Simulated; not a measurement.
# Electron bands of Ga₂Se₃

Ga₂Se₃ (space group Imm2, No. 44), with a = 3.857 Å, b = 11.667 Å and c = 5.623 Å. The plot shows bands computed with LDA (a plane-wave cutoff of 420 eV and 8 × 8 × 8 k-points). Dots are the computed points. Zero is the top of the valence band.

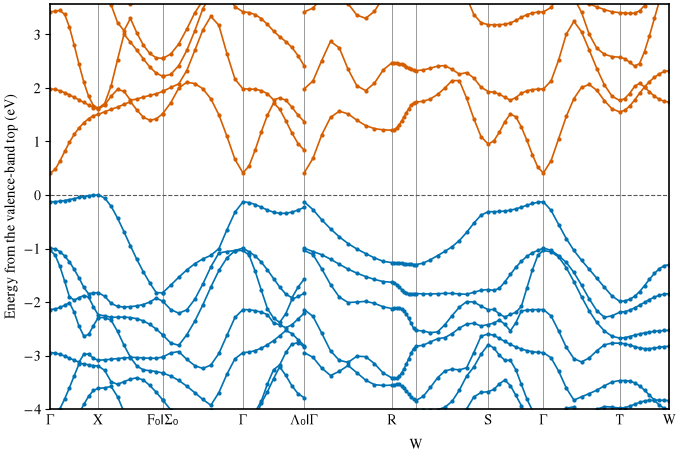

On the lines shown, the highest filled state is at X, the lowest empty one at Γ. That makes an indirect gap of 0.41 eV. Vertical transitions start at 0.54 eV, at Γ. LDA as a rule gives too small a gap, so the measured one is probably larger. Spin–orbit coupling isn't included. The structure is taken as given: this run doesn't tell whether it is the form that the compound takes at room conditions.

Measured cost: 15 s on 1 × NVIDIA H100 80GB HBM3 (shared by up to 6 runs) with 3 threads of AMD EPYC 7R13 (Zen 3), shared host (SCF and bands, LDA, Ga2Se3, 5 atoms, k-mesh 8×8×8, cutoff 420 eV).
